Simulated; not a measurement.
**AsH₃Se (triplet): correlated methods under varied settings at a displaced geometry (v2)**

What do other methods and options give for AsH₃Se (triplet) at this geometry, and how long do they take?

Program: an electronic-structure code, Gaussian basis. Level of theory: the settings change from run to run. These are calculated values, not measurements.

35 further runs of the same task are left out: 23 that didn't finish, 12 set aside as unsound or not needed.

### 1 The system

The geometry is a PBE0/def2-TZVP stationary point (not a proven minimum) with its atoms shifted at random (size 0.100 Å). No spin-orbit coupling is included. The filled d shell of As, Se may be among the frozen orbitals whatever the setting's name suggests; the logs give the count.

5 atoms, charge 0, spin multiplicity 3.

Atoms are counted from 1 here; the program's logs count them from 0.

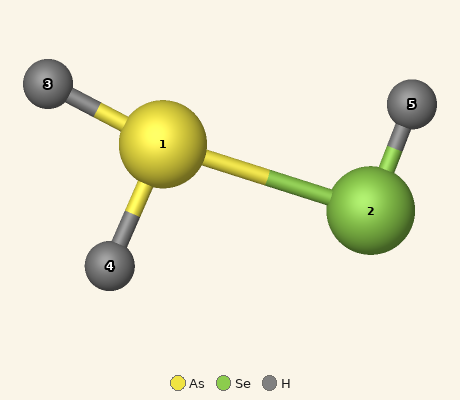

The structure; arsenic yellow, selenium green, hydrogen grey; atoms are numbered from 1 in the order of the file.

### 2 BCCD/cc-pVDZ

in.yaml

```yaml
crystal:
  periodic: [false, false, false]
  atoms:
    - {symbol: As, position_ang: [0.084265, 0.030768, 1.337363]}
    - {symbol: Se, position_ang: [-0.080609, -0.030701, -1.307030]}
    - {symbol: H, position_ang: [-0.003989, 0.338492, 2.861641]}
    - {symbol: H, position_ang: [0.079120, -1.550632, 1.539924]}
    - {symbol: H, position_ang: [-0.023939, 1.330175, -1.419479]}
basis:
  gaussian: {orbitals: cc-pVDZ}
magnetization: {spin_polarized: true, initial_magnetization: 2}
hamiltonian: {xc: {name: PBE}, pseudopotentials: {relativity: none}}
correlation: {method: bccd, electrons: outside_noble_gas, diis_vectors: 12}
scf: {lower_state_search: off}
```

Run with:

```console
dft run in.yaml --threads 1 --pin off --events-out ev --progress --plain --max-ram 2393MiB
```

Output, shortened:

```text
Functional definition: PBE
  name "PBE"
  cite "Perdew, Burke & Ernzerhof, Phys. Rev. Lett. 77, 3865 (1996) doi:10.1103/PhysRevLett.77.3865"
  parent pbe
[...]
787 factors; integrals over basis functions are off by at most 1.1e-3 eV
[...]
mean field -126217.01458397 eV, -4638.3897329958 hartree, gradient 4.6e-6 eV, S^2 2.004340; 0 other end points of the search recorded, 0 dependent functions left out
28 core orbitals not correlated: weight in the atoms' cores, before any rotation towards them, 1.000 or more for the frozen orbitals, at most 0.000 for the correlated occupied ones
reference -126141.65134160 eV, -4635.6201849215 hartree; 8, 6 occupied and 33, 35 virtual orbitals, 787 factors
second order -6.34165040 eV of doubles, -0.44612549 eV of singles
cycle   1  -7.29440498 eV  change   -5.1e-1 eV  update   7.3e-2
[...]
cycle  13  -7.57506984 eV  change   -1.8e-6 eV  update   1.7e-5
Total energy: -126149.22641143 eV, -4635.8985636035 hartree
Checks for a lower state left out: stability, starts, cluster_reference, orbital_swaps, neighbouring_geometries, increment
```

Wall time 9 s (1 thread of Intel Xeon at 2.50GHz, shared host).

From the report: ⟨S²⟩ of the determinant 2.004 (pure triplet: 2.00); correlation -7.5751 eV; largest double amplitude 0.06.

### 3 HF/cc-pVDZ

Edit in.yaml of step 2 so:

```diff
@@ -11,4 +11,4 @@
 magnetization: {spin_polarized: true, initial_magnetization: 2}
-hamiltonian: {xc: {name: PBE}, pseudopotentials: {relativity: none}}
-correlation: {method: bccd, electrons: outside_noble_gas, diis_vectors: 12}
-scf: {lower_state_search: off}
+hamiltonian: {xc: hf}
+accuracy: high
+output: {orbitals: {seedname: orbitals}}
```

The command is unchanged.

Output:

```text
Functional definition: HF
  name "HF"
  cite "Fock, Z. Phys. 61, 126 (1930) doi:10.1007/BF01340294"
  parent pbe
  exchange = exact_x
  correlation = 0
1435 factors; integrals over basis functions are off by at most 4.6e-9 eV
mean field evaluation 1: about -126141.6182 eV, gradient 8.9e0 eV
mean field evaluation 2: about -126141.6415 eV, gradient 8.9e0 eV
mean field evaluation 4: about -126142.7088 eV, gradient 1.8e0 eV
mean field evaluation 8: about -126142.8180 eV, gradient 1.6e-1 eV
mean field evaluation 16: about -126141.8729 eV, gradient 4.6e0 eV
mean field evaluation 32: about -126139.2264 eV, gradient 1.2e1 eV
mean field evaluation 64: about -126142.4219 eV, gradient 4.5e0 eV
mean field -126142.81918000 eV, -4635.6631021914 hartree, gradient 6.0e-8 eV, S^2 2.045209; 2 other end points of the search recorded, 0 dependent functions left out
reference -126142.81918000 eV, -4635.6631021914 hartree; 36, 34 occupied and 33, 35 virtual orbitals, 1435 factors
Total energy: -126142.81918000 eV, -4635.6631021914 hartree
```

It took 15 s on 1 thread of Intel Xeon at 2.50GHz, shared host.

From the report: ⟨S²⟩ of the determinant 2.045 (pure triplet: 2.00).

### 4 NEVPT2(8,5)/STO-3G

Edit in.yaml of step 3 so:

```diff
@@ -9,6 +9,6 @@
 basis:
-  gaussian: {orbitals: cc-pVDZ}
-magnetization: {spin_polarized: true, initial_magnetization: 2}
-hamiltonian: {xc: hf}
-accuracy: high
-output: {orbitals: {seedname: orbitals}}
+  gaussian: {orbitals: STO-3G}
+magnetization: {spin_polarized: false, initial_magnetization: 2}
+correlation: {method: sc_nevpt2, electrons: outside_noble_gas, active_space: {window: {electrons: 8, orbitals: 5}, states: [{multiplicity: 3, weights: [1, 1, 1, 1]}], root: 3}}
+scf: {lower_state_search: light}
+output: {forces: true}
```

Launched as before.

Output, shortened:

```text
Functional definition: HF
  name "HF"
  cite "Fock, Z. Phys. 61, 126 (1930) doi:10.1007/BF01340294"
  parent pbe
[...]
484 factors; integrals over basis functions are off by at most 4.8e-8 eV
[...]
mean field -124750.13215366 eV, -4584.4827979702 hartree, gradient 5.1e-6 eV, S^2 2.000000; 0 other end points of the search recorded, 0 dependent functions left out
reference -124750.13215366 eV, -4584.4827979702 hartree; 36, 34 occupied and 3, 5 virtual orbitals, 484 factors
state -124750.14373379 eV, -4584.4832235321 hartree
state -124748.36582890 eV, -4584.4178867327 hartree
state -124746.75456797 eV, -4584.3586739855 hartree
state -124745.49703809 eV, -4584.3124606150 hartree
state -124750.14373379 eV, -4584.4832235321 hartree; corrected -124751.31678880 eV, -4584.5263325087 hartree
state -124748.36582890 eV, -4584.4178867327 hartree; corrected -124749.44474860 eV, -4584.4575363003 hartree
state -124746.75456797 eV, -4584.3586739855 hartree; corrected -124747.86262793 eV, -4584.3993944382 hartree
state -124745.49703809 eV, -4584.3124606150 hartree; corrected -124746.57741902 eV, -4584.3521638820 hartree
[...]
Total energy: -124746.57741902 eV, -4584.3521638820 hartree
Atom 0 at     0.084265     0.030768     1.337363 Å, force     0.497698    -2.504634     6.804075 eV/Å
Atom 1 at    -0.080609    -0.030701    -1.307030 Å, force    -0.487414    -3.345803    -3.342239 eV/Å
Atom 2 at    -0.003989     0.338492     2.861641 Å, force    -0.129220     0.461252    -1.612142 eV/Å
Atom 3 at     0.079120    -1.550632     1.539924 Å, force    -0.008667     2.347342    -1.504596 eV/Å
Atom 4 at    -0.023939     1.330175    -1.419479 Å, force     0.127603     3.041843    -0.345098 eV/Å
Dipole moment:    -0.052059     0.181816    -0.261606 e Å
```

It took 6.5 s on 1 thread of Intel Xeon at 2.50GHz, shared host.

From the report: 25 determinants; active occupations (of the averaged states) 2.00, 1.70, 1.52, 1.48, 1.30.

### 5 HF/cc-pVDZ

in.yaml

```yaml
crystal:
  periodic: [false, false, false]
  atoms:
    - {symbol: As, position_ang: [0.084265, 0.030768, 1.337363]}
    - {symbol: Se, position_ang: [-0.080609, -0.030701, -1.307030]}
    - {symbol: H, position_ang: [-0.003989, 0.338492, 2.861641]}
    - {symbol: H, position_ang: [0.079120, -1.550632, 1.539924]}
    - {symbol: H, position_ang: [-0.023939, 1.330175, -1.419479]}
basis:
  gaussian: {orbitals: cc-pVDZ}
magnetization: {spin_polarized: true, initial_magnetization: 2}
hamiltonian: {xc: hf}
output: {forces: true, orbitals: {seedname: orbitals}}
```

Launched as before.

Output, shortened:

```text
Functional definition: HF
  name "HF"
  cite "Fock, Z. Phys. 61, 126 (1930) doi:10.1007/BF01340294"
  parent pbe
[...]
787 factors; integrals over basis functions are off by at most 1.1e-3 eV
[...]
mean field -126142.81904874 eV, -4635.6630973675 hartree, gradient 2.9e-5 eV, S^2 2.045209; 2 other end points of the search recorded, 0 dependent functions left out
[...]
reference -126142.81904874 eV, -4635.6630973675 hartree; 36, 34 occupied and 33, 35 virtual orbitals, 787 factors
Total energy: -126142.81904874 eV, -4635.6630973675 hartree
Atom 0 at     0.084265     0.030768     1.337363 Å, force    -0.229065    -1.300073     1.588607 eV/Å
Atom 1 at    -0.080609    -0.030701    -1.307030 Å, force    -0.084071    -2.895392    -0.935418 eV/Å
Atom 2 at    -0.003989     0.338492     2.861641 Å, force     0.179565    -0.028798    -0.246623 eV/Å
Atom 3 at     0.079120    -1.550632     1.539924 Å, force     0.021984     1.434317    -0.263276 eV/Å
Atom 4 at    -0.023939     1.330175    -1.419479 Å, force     0.111586     2.789946    -0.143291 eV/Å
Dipole moment:     0.025393     0.132825     0.262550 e Å
```

Wall time 14 s (1 thread of Intel Xeon at 2.50GHz, shared host).

From the report: ⟨S²⟩ of the determinant 2.045 (pure triplet: 2.00).

### 6 MP2 on UHF/cc-pVDZ

Edit in.yaml of step 5 so:

```diff
@@ -11,3 +11,3 @@
 magnetization: {spin_polarized: true, initial_magnetization: 2}
-hamiltonian: {xc: hf}
-output: {forces: true, orbitals: {seedname: orbitals}}
+correlation: {method: mp2, electrons: valence}
+output: {forces: true}
```

Same command.

Output, shortened:

```text
Functional definition: HF
  name "HF"
  cite "Fock, Z. Phys. 61, 126 (1930) doi:10.1007/BF01340294"
  parent pbe
[...]
787 factors; integrals over basis functions are off by at most 1.1e-3 eV
[...]
mean field -126142.81904874 eV, -4635.6630973675 hartree, gradient 1.8e-6 eV, S^2 2.045209; 2 other end points of the search recorded, 0 dependent functions left out
18 core orbitals not correlated: weight in the atoms' cores, before any rotation towards them, 1.000 or more for the frozen orbitals, at most 0.000 for the correlated occupied ones
reference -126142.81904874 eV, -4635.6630973675 hartree; 18, 16 occupied and 33, 35 virtual orbitals, 787 factors
second order -6.64859905 eV of doubles, -0.00000000 eV of singles
[...]
Total energy: -126149.46764779 eV, -4635.9074288760 hartree
Atom 0 at     0.084265     0.030768     1.337363 Å, force    -0.250293    -1.277442     0.822264 eV/Å
Atom 1 at    -0.080609    -0.030701    -1.307030 Å, force    -0.050642    -3.004387    -0.240214 eV/Å
Atom 2 at    -0.003989     0.338492     2.861641 Å, force     0.167127    -0.030881    -0.211819 eV/Å
Atom 3 at     0.079120    -1.550632     1.539924 Å, force     0.018144     1.404286    -0.241457 eV/Å
Atom 4 at    -0.023939     1.330175    -1.419479 Å, force     0.115664     2.908425    -0.128774 eV/Å
Dipole moment:     0.022985     0.122256     0.284932 e Å
```

Wall time 15 s (1 thread of Intel Xeon at 2.50GHz, shared host).

From the report: ⟨S²⟩ of the determinant 2.045 (pure triplet: 2.00).

### 7 BCCD(T) on ROHF/cc-pVDZ

Edit in.yaml of step 6 so:

```diff
@@ -10,4 +10,4 @@
   gaussian: {orbitals: cc-pVDZ}
-magnetization: {spin_polarized: true, initial_magnetization: 2}
-correlation: {method: mp2, electrons: valence}
-output: {forces: true}
+magnetization: {spin_polarized: false, initial_magnetization: 2}
+correlation: {method: bccd_t, electrons: outside_noble_gas}
+accuracy: high
```

Launched as before.

Output, shortened:

```text
Functional definition: HF
  name "HF"
  cite "Fock, Z. Phys. 61, 126 (1930) doi:10.1007/BF01340294"
  parent pbe
[...]
1435 factors; integrals over basis functions are off by at most 4.6e-9 eV
[...]
mean field -126142.54505422 eV, -4635.6530282547 hartree, gradient 7.8e-8 eV, S^2 2.000000; 5 other end points of the search recorded, 0 dependent functions left out
determinant -126142.54505422 eV, -4635.6530282547 hartree, with singles and doubles -126149.64301845 eV, -4635.9138736290 hartree
determinant -126141.23931968 eV, -4635.6050433953 hartree, with singles and doubles -126148.19050761 eV, -4635.8604948399 hartree
28 core orbitals not correlated: weight in the atoms' cores, before any rotation towards them, 1.000 or more for the frozen orbitals, at most 0.000 for the correlated occupied ones
reference -126142.54505422 eV, -4635.6530282547 hartree; 8, 6 occupied and 33, 35 virtual orbitals, 1435 factors
second order -5.89737601 eV of doubles, -0.14414035 eV of singles
cycle   1  -7.09793596 eV  change    2.8e-5 eV  update   7.9e-3
[...]
cycle  27  -7.09271314 eV  change   9.2e-11 eV  update   1.1e-9
perturbative correction -0.19218869 eV, -0.0070628043 hartree
Total energy: -126149.82995606 eV, -4635.9207434593 hartree
```

Run time: 37 s. Hardware: 1 thread of Intel Xeon at 2.50GHz, shared host.

From the report: correlation -7.2849 eV; largest double amplitude 0.06.

### 8 All runs side by side

Where basis and cores are those of an earlier UCCSDT(Q)/cc-pVDZ run (-126149.8807 eV), and the state is the same kind, the miss against it is given.

```csv
level,correlated,functions,energy (eV),from UCCSDT(Q) (meV),time
BCCD/cc-pVDZ (on PBE orbitals),outside noble gas,69,-126149.2264,,9 s
HF/cc-pVDZ,,69,-126142.8192,7061.5,15 s
"NEVPT2(8,5)/STO-3G (excited root 3 of an average)",outside noble gas,39,-124746.5774,,6.5 s
HF/cc-pVDZ,,69,-126142.8190,7061.6,14 s
MP2 on UHF/cc-pVDZ,valence,69,-126149.4676,,15 s
BCCD(T) on ROHF/cc-pVDZ,outside noble gas,69,-126149.8300,50.7,37 s
```

### 9 What came out

```
quantity                                                     value
    runs                                                         6
quickest  NEVPT2(8,5)/STO-3G (excited root 3 of an average), 6.5 s
 slowest                             BCCD(T) on ROHF/cc-pVDZ, 37 s
```

In words: Total energies in different bases, with other cores or another treatment of relativity can't be set against each other. BCCD(T) on ROHF/cc-pVDZ took 6 times as long as NEVPT2(8,5)/STO-3G (excited root 3 of an average); the jobs differ in more than the method. Hartree-Fock, CASSCF and CASCI lack dynamic correlation by design.
